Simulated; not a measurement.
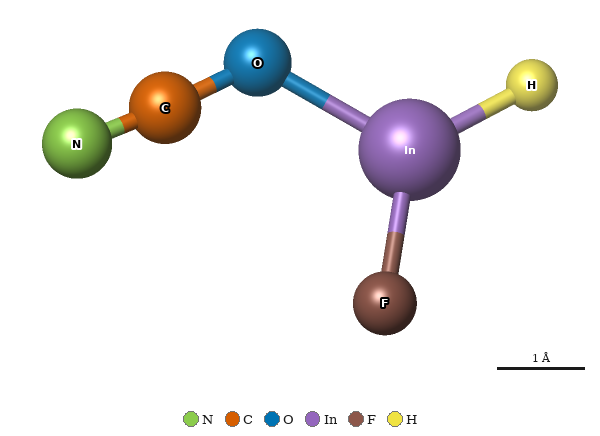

The structure as given in the input (ball-and-stick view, seen at a tilt). Sticks mark near contacts. Bond lengths as drawn: C–N 1.15 Å, C–O 1.25 Å, F–In 1.95 Å, H–In 1.69 Å and In–O 2.02 Å.

# Geometry relaxation of CHFInNO

System: CHFInNO, SMILES N#C[O][InH][F].
Method: RKS PBE0-D4/def2-TZVP.

The geometry: GFN2-xTB start. Figures and captions count atoms from 1; the log counts them from 0 in places.

## The input
```yaml
crystal:
  periodic: [false, false, false]
  atoms:
    - {symbol: N, position_ang: [0.852290, -2.278840, -1.082590]}
    - {symbol: C, position_ang: [0.405590, -1.582910, -0.286170]}
    - {symbol: O, position_ang: [-0.082320, -0.887050, 0.630560]}
    - {symbol: In, position_ang: [-0.371700, 1.098860, 0.410820]}
    - {symbol: F, position_ang: [0.239510, 1.660970, -1.349770]}
    - {symbol: H, position_ang: [-1.043360, 1.988960, 1.677150]}
basis:
  gaussian: {orbitals: def2-TZVP}
hamiltonian: {xc: pbe0, dispersion: d4}
relax: {f_tol: 0.005, max_steps: 150}
```

Run on 2 threads of Arm Neoverse V1, 23 GiB of memory available, shared host.

Run as:
```bash
dft run in.yaml --threads 2 --pin off --events-out ev --progress --plain --max-ram 4352MiB
```

## What the program printed
```
Functional definition: PBE0
  name "PBE0"
  cite "Adamo & Barone, J. Chem. Phys. 110, 6158 (1999) doi:10.1063/1.478522"
  cite "Perdew, Burke & Ernzerhof, Phys. Rev. Lett. 77, 3865 (1996) doi:10.1103/PhysRevLett.77.3865"
  parent pbe
  parameter a = 0.25
  parameter kappa = 0.804
  parameter beta = 0.06672455060314922
  exchange = (1 - a)*pbe_x(kappa = kappa, mu = beta*pi^2/3) + a*exact_x
  correlation = pbe_c(beta = beta)
1167 factors; their error is unknown
mean field evaluation 1: about -12467.2509 eV, gradient 7.1e1 eV
mean field evaluation 2: about -12429.4708 eV, gradient 1.5e2 eV
mean field evaluation 4: about -12475.7267 eV, gradient 1.7e1 eV
mean field evaluation 8: about -12476.2409 eV, gradient 7.4e-2 eV
mean field evaluation 16: about -12476.3128 eV, gradient 7.3e-5 eV
mean field -12476.31279740 eV, -458.4960385560 hartree, gradient 7.3e-5 eV, S^2 0.000000; 0 other end points of the search recorded, 0 dependent functions left out
the calculation of the forces begins
reference -12476.31283317 eV, -458.4960398704 hartree; 26, 26 occupied and 154, 154 virtual orbitals, 1167 factors
relax step   1: F+E_penalty+E_count = -12476.41316741 eV  Δ(F+E_penalty+E_count) = +0.000e0 eV  max|allowed force component| = 9.547e-1 eV/Å  Δτ_max = 0.0000 Å  (28 SCF iters, accepted)
these checks for a lower state are left out or cut short: starts, cluster_reference, orbital_swaps, neighbouring_geometries, increment
1167 factors; their error is unknown
mean field -12476.35391494 eV, -458.4975495974 hartree, gradient 2.5e-5 eV, S^2 0.000000; 0 other end points of the search recorded, 0 dependent functions left out
the calculation of the forces begins
reference -12476.35395083 eV, -458.4975509166 hartree; 26, 26 occupied and 154, 154 virtual orbitals, 1167 factors
relax step   2: F+E_penalty+E_count = -12476.45385165 eV  Δ(F+E_penalty+E_count) = -4.068e-2 eV  max|allowed force component| = 3.438e-1 eV/Å  Δτ_max = 0.0470 Å  (33 SCF iters, accepted)
these checks for a lower state are left out or cut short: starts, cluster_reference, orbital_swaps, neighbouring_geometries, increment
1167 factors; their error is unknown
mean field -12476.35714715 eV, -458.4976683791 hartree, gradient 2.7e-5 eV, S^2 0.000000; 0 other end points of the search recorded, 0 dependent functions left out
the calculation of the forces begins
reference -12476.35718316 eV, -458.4976697025 hartree; 26, 26 occupied and 154, 154 virtual orbitals, 1167 factors
relax step   3: F+E_penalty+E_count = -12476.45701020 eV  Δ(F+E_penalty+E_count) = -3.159e-3 eV  max|allowed force component| = 9.106e-2 eV/Å  Δτ_max = 0.0217 Å  (34 SCF iters, accepted)
these checks for a lower state are left out or cut short: starts, cluster_reference, orbital_swaps, neighbouring_geometries, increment
1167 factors; their error is unknown
mean field evaluation 32: about -12476.2862 eV, gradient 2.5e-3 eV
mean field -12476.35784553 eV, -458.4976940442 hartree, gradient 2.7e-5 eV, S^2 0.000000; 0 other end points of the search recorded, 0 dependent functions left out
the calculation of the forces begins
reference -12476.35788161 eV, -458.4976953702 hartree; 26, 26 occupied and 154, 154 virtual orbitals, 1167 factors
relax step   4: F+E_penalty+E_count = -12476.45766929 eV  Δ(F+E_penalty+E_count) = -6.591e-4 eV  max|allowed force component| = 9.116e-2 eV/Å  Δτ_max = 0.0174 Å  (34 SCF iters, accepted)
these checks for a lower state are left out or cut short: starts, cluster_reference, orbital_swaps, neighbouring_geometries, increment
1167 factors; their error is unknown
mean field -12476.35822427 eV, -458.4977079627 hartree, gradient 2.7e-5 eV, S^2 0.000000; 0 other end points of the search recorded, 0 dependent functions left out
the calculation of the forces begins
reference -12476.35826040 eV, -458.4977092905 hartree; 26, 26 occupied and 154, 154 virtual orbitals, 1167 factors
relax step   5: F+E_penalty+E_count = -12476.45799363 eV  Δ(F+E_penalty+E_count) = -3.243e-4 eV  max|allowed force component| = 4.826e-2 eV/Å  Δτ_max = 0.0065 Å  (34 SCF iters, accepted)
these checks for a lower state are left out or cut short: starts, cluster_reference, orbital_swaps, neighbouring_geometries, increment
1167 factors; their error is unknown
mean field -12476.35830114 eV, -458.4977107875 hartree, gradient 2.7e-5 eV, S^2 0.000000; 0 other end points of the search recorded, 0 dependent functions left out
the calculation of the forces begins
reference -12476.35833727 eV, -458.4977121151 hartree; 26, 26 occupied and 154, 154 virtual orbitals, 1167 factors
relax step   6: F+E_penalty+E_count = -12476.45805118 eV  Δ(F+E_penalty+E_count) = -5.755e-5 eV  max|allowed force component| = 7.315e-3 eV/Å  Δτ_max = 0.0040 Å  (36 SCF iters, accepted)
these checks for a lower state are left out or cut short: starts, cluster_reference, orbital_swaps, neighbouring_geometries, increment
1167 factors; their error is unknown
mean field -12476.35830866 eV, -458.4977110639 hartree, gradient 2.7e-5 eV, S^2 0.000000; 0 other end points of the search recorded, 0 dependent functions left out
the calculation of the forces begins
reference -12476.35834479 eV, -458.4977123916 hartree; 26, 26 occupied and 154, 154 virtual orbitals, 1167 factors
relax step   7: F+E_penalty+E_count = -12476.45805381 eV  Δ(F+E_penalty+E_count) = -2.634e-6 eV  max|allowed force component| = 7.196e-4 eV/Å  Δτ_max = 0.0004 Å  (35 SCF iters, accepted)
1167 factors; their error is unknown
mean field evaluation 64: about -12476.3583 eV, gradient 2.7e-5 eV
```

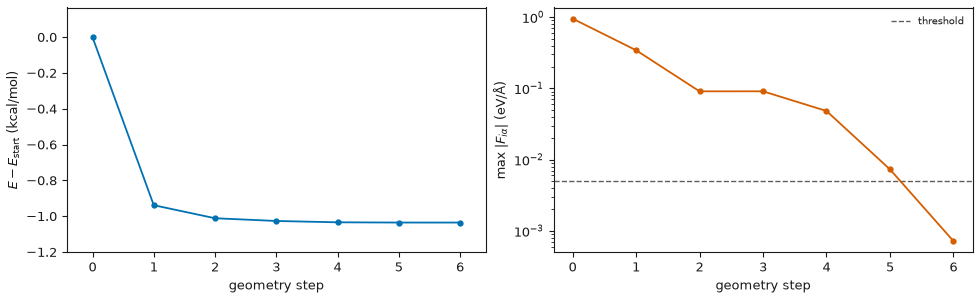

Progress of the relaxation, step by step (the first geometry is step 0 here and step 1 in the log).

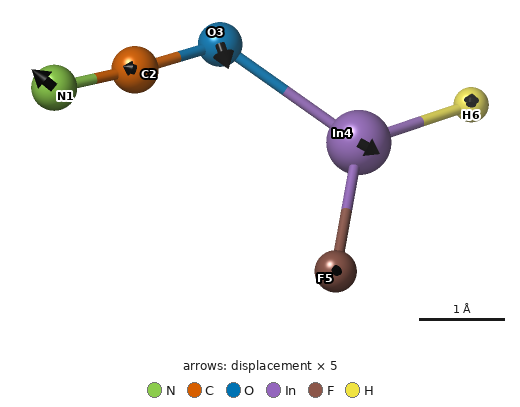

The starting structure with the displacements as black arrows, magnified 5 times (ball-and-stick view, seen at a tilt). The two geometries are laid on each other by the best rigid fit. N1 moves most after the best rigid fit: 0.070 Å. Largest moves by element: N 0.070 Å, O 0.066 Å, In 0.058 Å, H 0.032 Å, C 0.032 Å, F 0.017 Å. Among the contacts that change: In4–F5 1.947 → 1.919 Å, C2–O3 1.250 → 1.269 Å, In4–H6 1.687 → 1.674 Å, N1–C2 1.148 → 1.158 Å. Among the angles that change: C2–O3–In4 121.6° → 126.7°, F5–In4–H6 130.7° → 134.5°, O3–In4–F5 109.7° → 107.0°. After 6 geometry steps the energy has fallen by 1.04 kcal/mol. Largest force component: 0.95 eV/Å at the start, 0.00072 eV/Å at the end. (Atoms are counted from 1 in the order of the input.)

```
mean field -12476.35830866 eV, -458.4977110639 hartree, gradient 2.7e-5 eV, S^2 0.000000; 1 other end points of the search recorded, 0 dependent functions left out
the calculation of the forces begins
reference -12476.35834479 eV, -458.4977123916 hartree; 26, 26 occupied and 154, 154 virtual orbitals, 1167 factors
Total energy: -12476.45808994 eV, -458.5013779583 hartree
Atom 0 at     0.862796    -2.346569    -1.070251 Å, force     0.000019     0.000213     0.000029 eV/Å
Atom 1 at     0.415743    -1.611440    -0.294893 Å, force     0.000095    -0.000286    -0.000215 eV/Å
Atom 2 at    -0.079410    -0.840645     0.583696 Å, force    -0.000250     0.000720     0.000139 eV/Å
Atom 3 at    -0.378491     1.156073     0.411061 Å, force     0.000054    -0.000558     0.000236 eV/Å
Atom 4 at     0.230600     1.665632    -1.335710 Å, force    -0.000013    -0.000056    -0.000022 eV/Å
Atom 5 at    -1.051229     1.976939     1.706096 Å, force     0.000094    -0.000032    -0.000168 eV/Å
Dipole moment:    -0.593100     1.128044     0.957302 e Å
```

## Trajectory as extended XYZ (Å, eV, eV/Å), 7 frames, from step=1 to step=7
```
6
Properties=species:S:1:pos:R:3:forces:R:3 step=1 energy=-12476.41317
N     0.8523   -2.2788   -1.0826    0.4927  -0.7005  -0.9547
C     0.4056   -1.5829   -0.2862    0.0934  -0.3619   0.0064
O    -0.0823   -0.8871    0.6306   -0.4974   0.8456   0.8167
In   -0.3717    1.0989    0.4108    0.0369   0.5195  -0.2854
F     0.2395    1.6610   -1.3498   -0.1708  -0.2274   0.5106
H    -1.0434    1.9890    1.6771    0.0452  -0.0753  -0.0936
6
Properties=species:S:1:pos:R:3:forces:R:3 step=2 energy=-12476.45385
N     0.8620   -2.3246   -1.0877   -0.0353   0.0991   0.0073
C     0.4147   -1.6012   -0.3004    0.1398  -0.3438  -0.1217
O    -0.0767   -0.8669    0.6070   -0.0951   0.2736   0.0763
In   -0.3787    1.1316    0.4237    0.0205   0.0392  -0.0680
F     0.2299    1.6540   -1.3251   -0.0204  -0.0526   0.0737
H    -1.0512    2.0070    1.6824   -0.0094  -0.0155   0.0323
6
Properties=species:S:1:pos:R:3:forces:R:3 step=3 energy=-12476.45701
N     0.8624   -2.3392   -1.0803   -0.0307   0.0809   0.0127
C     0.4167   -1.6046   -0.3029    0.0094  -0.0911   0.0737
O    -0.0759   -0.8499    0.5934    0.0182   0.0309  -0.0896
In   -0.3803    1.1475    0.4198   -0.0088   0.0028   0.0223
F     0.2317    1.6501   -1.3283    0.0030   0.0003  -0.0091
H    -1.0547    1.9962    1.6982    0.0088  -0.0239  -0.0100
6
Properties=species:S:1:pos:R:3:forces:R:3 step=4 energy=-12476.45767
N     0.8611   -2.3446   -1.0727   -0.0094   0.0380  -0.0126
C     0.4160   -1.6057   -0.2998   -0.0165  -0.0250   0.0912
O    -0.0767   -0.8411    0.5878    0.0265  -0.0158  -0.0796
In   -0.3794    1.1552    0.4140    0.0021  -0.0080  -0.0009
F     0.2326    1.6561   -1.3341    0.0003   0.0061  -0.0045
H    -1.0536    1.9800    1.7048   -0.0031   0.0047   0.0063
6
Properties=species:S:1:pos:R:3:forces:R:3 step=5 energy=-12476.45799
N     0.8624   -2.3473   -1.0710   -0.0097   0.0165   0.0170
C     0.4162   -1.6109   -0.2960    0.0269  -0.0405  -0.0483
O    -0.0777   -0.8396    0.5816   -0.0180   0.0107   0.0393
In   -0.3793    1.1558    0.4132   -0.0006   0.0129  -0.0042
F     0.2309    1.6621   -1.3341   -0.0004   0.0045  -0.0014
H    -1.0525    1.9798    1.7062    0.0018  -0.0040  -0.0024
6
Properties=species:S:1:pos:R:3:forces:R:3 step=6 energy=-12476.45805
N     0.8624   -2.3465   -1.0702    0.0006  -0.0002  -0.0011
C     0.4157   -1.6112   -0.2948    0.0010  -0.0035  -0.0012
O    -0.0791   -0.8404    0.5839   -0.0004  -0.0026   0.0018
In   -0.3784    1.1558    0.4108   -0.0036   0.0054   0.0073
F     0.2307    1.6658   -1.3356    0.0020   0.0011  -0.0059
H    -1.0513    1.9765    1.7059    0.0003  -0.0003  -0.0009
6
Properties=species:S:1:pos:R:3:forces:R:3 step=7 energy=-12476.45805
N     0.8628   -2.3466   -1.0703    0.0000   0.0002   0.0000
C     0.4157   -1.6114   -0.2949    0.0001  -0.0003  -0.0002
O    -0.0794   -0.8406    0.5837   -0.0003   0.0007   0.0001
In   -0.3785    1.1561    0.4111    0.0001  -0.0006   0.0002
F     0.2306    1.6656   -1.3357    0.0000  -0.0001   0.0000
H    -1.0512    1.9769    1.7061    0.0001   0.0000  -0.0002
```

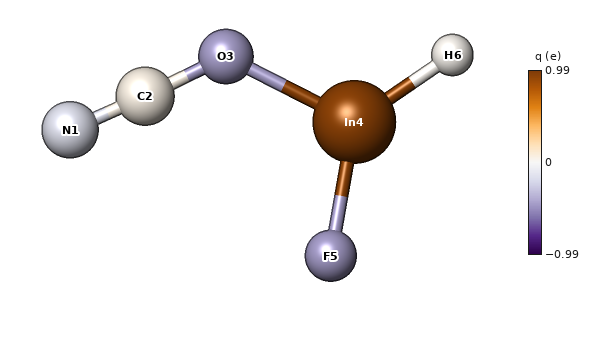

Mulliken charges, as the colour of each atom (ball-and-stick view, seen on its broad side; atoms are numbered from 1 in the order of the input). By element: N −0.14, C +0.06, O −0.44, In +0.94, F −0.44 and H +0.02 e.

## Results in brief

| quantity | value |
| --- | --- |
| outcome | converged |
| total energy | −12476.4581 eV |
| mean-field energy | −12476.3583 eV |
| dispersion energy | −0.0997 eV |
| SCF solution under orbital rotations | stable |
| largest force (length of the vector) at the end | 0.001 eV/Å |
| dipole moment | 7.66 D |
| wall time | 42 s (CPU time 80 s) |
| peak memory | 0.41 GiB |
